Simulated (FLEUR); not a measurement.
**Collinear magnetic orders of GdMg with FLEUR**

Aim: find out whether GdMg carries moments, and which collinear order costs least.

Method: PBE with U = 6.7 eV, J = 0.7 eV on Gd f; all-electron FLAPW, Dirac cores, scalar-relativistic bands, in FLEUR MaX-R8.1.

**1. The starting structure**

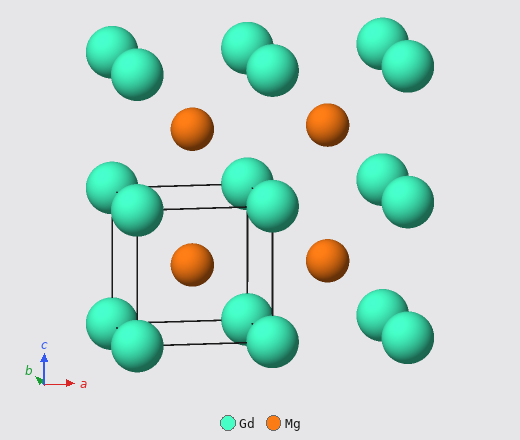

Start, viewed slightly off an axis; gadolinium teal, magnesium orange. 2×1×2 cells are drawn. Some periodic images of atoms are drawn too.

**2. Run 1 (ferro +)**

The parallel start is the test of whether parallel moments hold. The U counters the self-interaction that shrinks the moments of a localised shell.

The file n_mmp_mat seeds the f occupations with whole cubic orbitals by Hund's first rule, so that the U acts from the first pass. inpgen writes inp.xml from crystal.txt; cutoffs, mixing, functional, smearing and local orbitals are then set in the file. The k list default-1 (kpts.xml, not shown) is a Γ-centred 6×6×6 mesh; where the ranks do not divide the number of points, some are split in two of half the weight.

inp.xml

```
<?xml version="1.0" encoding="UTF-8" standalone="no"?>
<fleurInput fleurInputVersion="0.39">
   <comment>
      GdMg
   </comment>
   <calculationSetup>
      <cutoffs Kmax="3.6" Gmax="10.8" GmaxXC="10.8" numbands="0"/>
      <scfLoop itmax="130" minDistance="0.0001" maxIterBroyd="15" imix="Anderson" alpha="0.05" precondParam="0.0" spinf="2.0" sdNocoIR="T"/>
      <coreElectrons ctail="T" frcor="F" kcrel="0" coretail_lmax="0"/>
      <xcFunctional name="pbe" relativisticCorrections="F"/>
      <magnetism jspins="2"/>
      <soc l_soc="F" theta="0.0" phi="0.0" spav="F"/>
      <expertModes spex="0" secvar="F"/>
      <geometryOptimization l_f="F" forcealpha="1.0" forcemix="BFGS" epsdisp="0.00001" epsforce="0.00001"/>
      <ldaU l_linMix="F" mixParam="0.05" spinf="1.0"/>
   </calculationSetup>
   <cell>
      <bzIntegration valenceElectrons="28.0" mode="hist" fermiSmearingEnergy="0.00293995">
         <kPointListSelection listName="default-1"/>
         <xi:include xmlns:xi="http://www.w3.org/2001/XInclude" href="kpts.xml"> </xi:include>
      </bzIntegration>
      <xi:include xmlns:xi="http://www.w3.org/2001/XInclude" href="sym.xml"> </xi:include>
      <bulkLattice scale="1.0">
         <bravaisMatrix>
            <row-1>    7.2263127004703991     0.0000000000000000     0.0000000000000000</row-1>
            <row-2>    0.0000000000000000     7.2263127004703991     0.0000000000000000</row-2>
            <row-3>    0.0000000000000000     0.0000000000000000     7.2263127004703991</row-3>
         </bravaisMatrix>
      </bulkLattice>
   </cell>
   <atomSpecies>
      <species name="Gadolinium7.000" element="Gd" atomicNumber="64">
         <mtSphere radius="2.8" gridPoints="925" logIncrement="0.014"/>
         <atomicCutoffs lmax="10" lnonsphr="8"/>
         <electronConfig flipSpins="F">
            <coreConfig>(1s1/2) (2s1/2) (2p1/2) (2p3/2) (3s1/2) (3p1/2) (3p3/2) (4s1/2) (3d3/2) (3d5/2) (4p1/2) (4p3/2) (4d3/2) (4d5/2)</coreConfig>
            <valenceConfig>(5s1/2) (5p1/2) (5p3/2) (6s1/2) (4f5/2) (4f7/2) (5d3/2) (5d5/2)</valenceConfig>
            <stateOccupation state="(4f5/2)" spinUp="2.5" spinDown="0.5"/>
            <stateOccupation state="(4f7/2)" spinUp="4.0" spinDown="0.0"/>
            <stateOccupation state="(5d3/2)" spinUp="0.4" spinDown="0.0"/>
            <stateOccupation state="(5d5/2)" spinUp="0.6" spinDown="0.0"/>
         </electronConfig>
         <energyParameters s="6" p="6" d="5" f="4"/>
         <ldaU l="3" U="6.7" J="0.7" l_amf="F"/>
         <lo type="SCLO" l="0" n="5" eDeriv="0"/>
         <lo type="SCLO" l="1" n="5" eDeriv="0"/>
      </species>
      <species name="Magnesium (Mg)" element="Mg" atomicNumber="12">
         <mtSphere radius="2.8" gridPoints="925" logIncrement="0.013"/>
         <atomicCutoffs lmax="10" lnonsphr="8"/>
         <electronConfig flipSpins="F">
            <coreConfig>(1s1/2)</coreConfig>
            <valenceConfig>(2s1/2) (2p1/2) (2p3/2) (3s1/2)</valenceConfig>
         </electronConfig>
         <energyParameters s="3" p="3" d="3" f="4"/>
         <lo type="SCLO" l="0" n="2" eDeriv="0"/>
         <lo type="SCLO" l="1" n="2" eDeriv="0"/>
      </species>
   </atomSpecies>
   <atomGroups>
      <atomGroup species="Gadolinium7.000">
         <relPos label="                   1">.0000000000 .0000000000 .0000000000</relPos>
         <force calculate="T" relaxXYZ="TTT"/>
      </atomGroup>
      <atomGroup species="Magnesium (Mg)">
         <relPos label="                   2">1.000/2.000 1.000/2.000 1.000/2.000</relPos>
         <force calculate="T" relaxXYZ="TTT"/>
      </atomGroup>
   </atomGroups>
   <output dos="F" band="F" slice="F">
      <bandDOS minEnergy="-.5*Htr" maxEnergy="0.5*Htr" sigma="0.015" storeEVData="T"/>
      <plotting iplot="0" polar="F">
         <plot TwoD="T" vec1="  1.0  0.0  0.0" vec2="  0.0  1.0  0.0" vec3="  0.0  0.0  1.0" zero="  0.0  0.0  0.0" file="plot"/>
      </plotting>
      <moessbauerParams electricFieldGradient="F" isomerShift="F" coreHyperfine="F" valenceHyperfine="F"/>
   </output>
</fleurInput>
```

crystal.txt

```
GdMg
&input film=F cartesian=F /
3.82400000000  0.00000000000  0.00000000000
0.00000000000  3.82400000000  0.00000000000
0.00000000000  0.00000000000  3.82400000000
1.8897261246
1.0 1.0 1.0

2
64 0.00000000000  0.00000000000  0.00000000000 : 7.000
12 0.50000000000  0.50000000000  0.50000000000

&kpt div1=6 div2=6 div3=6 gamma=T /
```

Started as:

```console
> OMP_NUM_THREADS=1 inpgen -f crystal.txt > inpgen.log  # inp.xml is then edited as shown
> OMP_NUM_THREADS=1 mpirun -n 4 fleur_MPI > fleur.log
```

What it wrote:

```text
Welcome to FLEUR        (www.flapw.de)
      MaX-Release 8.1          (www.max-centre.eu)

 ========== k-point set info ==========
 Selected k-point list: default-1
 k-point list type: mesh
 6 x 6 x 6
 Number of k points: 20

 ------------Calculation Setup---------------------------
 Number of MPI-tasks      :            4
 Number of PE/node        :            4
 Number of OMP-threads    :            1
 k-points in parallel     :            4
 pe's per k-point         :            1
 No of k-point loops      :            5
 Eigenvalue solver        :       lapack
 Number of basis functions:          320
 Approximate size of matrices (H+S) per k-point:         0.002 GB
 --------------------------------------------------------
 Iteration:     1   Distance:      21.55209555 me/bohr^3
 Iteration:     2   Distance:      20.57745229 me/bohr^3
 Iteration:     3   Distance:       2.43241638 me/bohr^3
 Iteration:     4   Distance:       0.43130271 me/bohr^3
 Iteration:     5   Distance:       0.27932039 me/bohr^3
 Iteration:     6   Distance:       0.10593532 me/bohr^3
 Iteration:     7   Distance:       0.09381875 me/bohr^3
 Iteration:     8   Distance:       0.03397457 me/bohr^3
 Iteration:     9   Distance:       0.01081490 me/bohr^3
 Iteration:    10   Distance:       0.00881990 me/bohr^3
 Iteration:    11   Distance:       0.00458795 me/bohr^3
 Iteration:    12   Distance:       0.00224349 me/bohr^3
 Iteration:    13   Distance:       0.00095327 me/bohr^3
 Iteration:    14   Distance:       0.00018695 me/bohr^3
 Iteration:    15   Distance:       0.00020682 me/bohr^3
 Iteration:    16   Distance:       0.00019834 me/bohr^3
 Iteration:    17   Distance:       0.00011397 me/bohr^3
 Iteration:    18   Distance:       0.00002808 me/bohr^3

 ********************************************************************
 Run finished successfully
 Stop message:
   all done
 ********************************************************************

--- out.xml (last complete iteration) ---
<iteration numberForCurrentRun="   18" overallNumber="   18">
         [... left out ...]
         <bandgap value="0.0140689487" units="eV"/>
         <sumValenceSingleParticleEnergies value="-19.0356881687" units="Htr"/>
         <FermiEnergy value="0.2256022777" units="Htr"/>
         <valenceDensity>
            <mtCharges spin="1">
               <mtCharge atomType="1" total="11.6513634" s="1.1038825" p="2.9858475" d="0.5956217" f="6.9657796"/>
               <mtCharge atomType="2" total="4.6417155" s="1.3120557" p="3.2825086" d="0.0416741" f="0.0042207"/>
            </mtCharges>
            <mtCharges spin="2">
               <mtCharge atomType="1" total="4.2943690" s="1.0884196" p="2.9401549" d="0.2568432" f="0.0087895"/>
               <mtCharge atomType="2" total="4.6009278" s="1.3421000" p="3.2346799" d="0.0218958" f="0.0016378"/>
            </mtCharges>
            <spinDependentCharge spin="1" total="17.9105182" interstitial="1.6174393" mtSpheres="16.2930789"/>
            <spinDependentCharge spin="2" total="10.0894818" interstitial="1.1941850" mtSpheres="8.8952968"/>
            <totalCharge value="28.0000000000"/>
         </valenceDensity>
         [... left out ...]
         <allElectronCharges>
            <spinDependentCharge spin="1" total="41.9105182" interstitial="1.6174439" mtSpheres="40.2930744"/>
            <spinDependentCharge spin="2" total="34.0894818" interstitial="1.1941907" mtSpheres="32.8952911"/>
            <totalCharge value="75.9999999933"/>
         </allElectronCharges>
         <magneticMomentsInMTSpheres units="muBohr">
            <globalMagMoment atomType="1" vec="0.00000   0.00000   7.35700"/>
            <localMagMoment atomType="1" vec="0.00000   0.00000   7.35700"/>
            <globalMagMoment atomType="2" vec="0.00000   0.00000   0.04079"/>
            <localMagMoment atomType="2" vec="0.00000   0.00000   0.04079"/>
         </magneticMomentsInMTSpheres>
         <moessbauerParams unitsHFF="kG" unitsIS="e/bohr^3" unitsEFG="Htr/bohr^2">
         </moessbauerParams>
         <totalEnergy value="   -11480.8967542344" units="Htr">
            <sumOfEigenvalues value="    -7055.2607161928">
               <coreElectrons value="-7036.2250280241"/>
               <valenceElectrons value="-19.0356881687"/>
            </sumOfEigenvalues>
            <densityCoulombPotentialIntegral value="-19208.8449265775"/>
            <densityEffectivePotentialIntegral value="-19557.3732454572"/>
            <chargeDenXCDenIntegral value="-266.8565711188"/>
            <FockExchangeEnergyValence value="0.0000000000"/>
            <FockExchangeEnergyCore value="0.0000000000"/>
            <atomTypeDependentContributions atomType="1">
               <electronNucleiInteractionDifferentMTs value="13841.2622476645"/>
               <MadelungTerm value="-28.6938968204"/>
            </atomTypeDependentContributions>
            <atomTypeDependentContributions atomType="2">
               <electronNucleiInteractionDifferentMTs value="239.3653539365"/>
               <MadelungTerm value="-3.1729612006"/>
            </atomTypeDependentContributions>
            <dftUCorrection value="-0.7642105306"/>
            <tkbTimesEntropy value="0.0011894713"/>
            <freeEnergy value="-11480.8979437058"/>
            <extrapolationTo0K value="-11480.8973489701"/>
         </totalEnergy>
         <ldaUDensityMatrix>
            <densityMatrixFor spin="1" atomType="1" uIndex="1" l="3" U="6.70000000" J="0.70000000">
               (+0.99507,+0.00000) (+0.00000,+0.00000) (+0.00000,+0.00000) (+0.00000,+0.00000) (-0.00048,+0.00000) (+0.00000,+0.00000) (+0.00000,+0.00000)
               (+0.00000,+0.00000) (+0.99515,+0.00000) (+0.00000,+0.00000) (+0.00000,+0.00000) (+0.00000,+0.00000) (+0.00055,+0.00000) (+0.00000,+0.00000)
               (+0.00000,+0.00000) (+0.00000,+0.00000) (+0.99532,+0.00000) (+0.00000,+0.00000) (+0.00000,+0.00000) (+0.00000,+0.00000) (-0.00048,+0.00000)
               (+0.00000,+0.00000) (+0.00000,+0.00000) (+0.00000,+0.00000) (+0.99470,+0.00000) (+0.00000,+0.00000) (+0.00000,+0.00000) (+0.00000,+0.00000)
               (-0.00048,+0.00000) (+0.00000,+0.00000) (+0.00000,+0.00000) (+0.00000,+0.00000) (+0.99532,+0.00000) (+0.00000,+0.00000) (+0.00000,+0.00000)
               (+0.00000,+0.00000) (+0.00055,+0.00000) (+0.00000,+0.00000) (+0.00000,+0.00000) (+0.00000,+0.00000) (+0.99515,+0.00000) (+0.00000,+0.00000)
               (+0.00000,+0.00000) (+0.00000,+0.00000) (-0.00048,+0.00000) (+0.00000,+0.00000) (+0.00000,+0.00000) (+0.00000,+0.00000) (+0.99507,+0.00000)
            </densityMatrixFor>
            <densityMatrixFor spin="2" atomType="1" uIndex="1" l="3" U="6.70000000" J="0.70000000">
               (+0.00120,+0.00000) (+0.00000,+0.00000) (+0.00000,+0.00000) (+0.00000,+0.00000) (-0.00061,+0.00000) (+0.00000,+0.00000) (+0.00000,+0.00000)
               (+0.00000,+0.00000) (+0.00132,+0.00000) (+0.00000,+0.00000) (+0.00000,+0.00000) (+0.00000,+0.00000) (+0.00067,+0.00000) (+0.00000,+0.00000)
               (+0.00000,+0.00000) (+0.00000,+0.00000) (+0.00151,+0.00000) (+0.00000,+0.00000) (+0.00000,+0.00000) (+0.00000,+0.00000) (-0.00061,+0.00000)
               (+0.00000,+0.00000) (+0.00000,+0.00000) (+0.00000,+0.00000) (+0.00072,+0.00000) (+0.00000,+0.00000) (+0.00000,+0.00000) (+0.00000,+0.00000)
               (-0.00061,+0.00000) (+0.00000,+0.00000) (+0.00000,+0.00000) (+0.00000,+0.00000) (+0.00151,+0.00000) (+0.00000,+0.00000) (+0.00000,+0.00000)
               (+0.00000,+0.00000) (+0.00067,+0.00000) (+0.00000,+0.00000) (+0.00000,+0.00000) (+0.00000,+0.00000) (+0.00132,+0.00000) (+0.00000,+0.00000)
               (+0.00000,+0.00000) (+0.00000,+0.00000) (-0.00061,+0.00000) (+0.00000,+0.00000) (+0.00000,+0.00000) (+0.00000,+0.00000) (+0.00120,+0.00000)
            </densityMatrixFor>
         </ldaUDensityMatrix>
         <ldaUDensityMatrixConvergence>
            <distance spin="1" distance="0.000000"/>
            <distance spin="2" distance="0.000000"/>
         </ldaUDensityMatrixConvergence>
         <densityConvergence units="me/bohr^3">
            <chargeDensity spin="1" distance="0.0000159551"/>
            <chargeDensity spin="2" distance="0.0000212459"/>
            <overallChargeDensity distance="0.0000249697"/>
            <spinDensity distance="0.0000280788"/>
         </densityConvergence>
      </iteration>
```

The job ended after 13 s (4 MPI ranks of Intel Xeon Platinum 8559C (Emerald Rapids), shared host; peak memory 0.28 GiB).

Spin moment in the muffin-tin sphere by atom:

```
atom  spin moment in the muffin-tin sphere (μB)
 Gd1                                       7.36
 Mg2                                       0.04
```

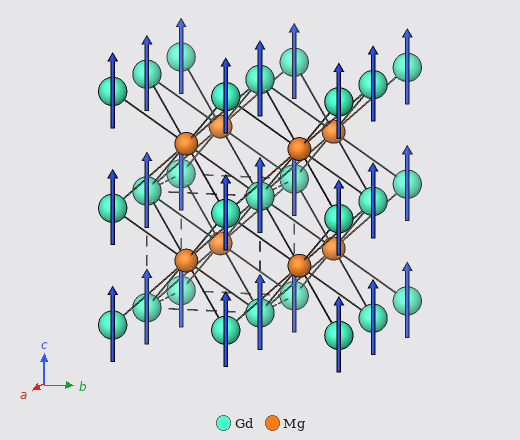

Spin moment in the muffin-tin sphere as arrows, the longest 7.36 μB. Up and down stand for the sign. Arrows give size and sign along the axis of quantisation, drawn up and down the page. 2×2×2 cells are drawn. Some periodic images of atoms are drawn too.

Read from the output:

```
free energy                                                       : -312411.1484 eV
program's band gap on this mesh (in a metal only a level spacing) : 0.01407 eV
magnetization                                                     : 7.821 μB
final state                                                       : ferromagnetic
```

After 18 cycles the largest moment stands at 7.36 μB.

[end of part 1 of 3]

[Logs and program files are shortened in this print: banners, set-up blocks, solver, clock and traceback lines can be left out without a mark of their own.]

[Logs are printed without paths, hosts, clocks, repeated set-up lines and the standing remarks that a program may print on its own settings, such as how far it seeks lower states.]

[Hosts, paths, dates, database ids (printed as entryN), source tags and the programs' standing remarks are cut or masked in the printed files.]

[Where a cell is said to come from a database of computed structures, the database is the Materials Project.]
